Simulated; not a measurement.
# NaGdSe₂: density of states by spin

NaGdSe₂ in the trigonal space group R3̄m, a = 4.171 Å and c = 20.737 Å. Computed with LDA+U (a plane-wave cutoff of 420 eV and 8 × 8 × 8 k-points); the density of states was taken on 10 × 10 × 10 k-points. An effective U acts on Gd f (6 eV). Moments: Gd 7.0 μB, on a single atom of the cell; whether another order lies lower isn't shown here.

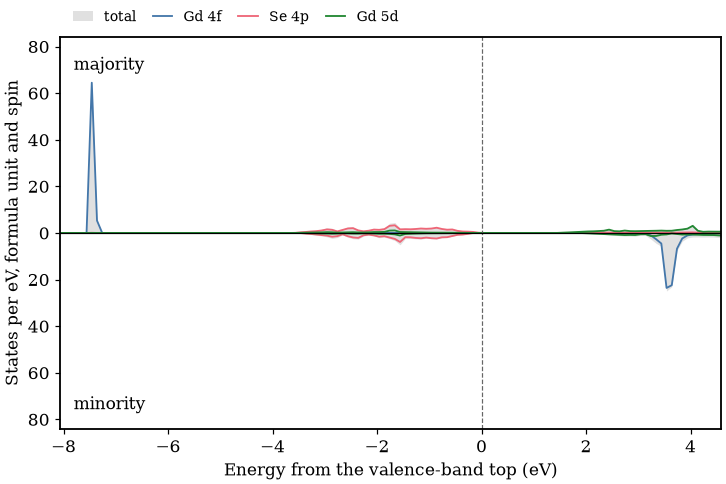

The net spin moment, the surplus of filled majority states, is 7.00 μB per formula unit. The gap is 1.4 eV wide, both spins counted.

The structure is taken as given: this run doesn't tell whether it is the form that the compound takes at room conditions.

The run (SCF, states at listed k-points, bands and DOS, LDA+U, spin-polarised, NaGdSe2, 4 atoms, k-mesh 8×8×8, cutoff 420 eV, dense mesh 10×10×10) took 16 s on 4 threads of Intel Xeon Platinum 8559C (Emerald Rapids), shared host.
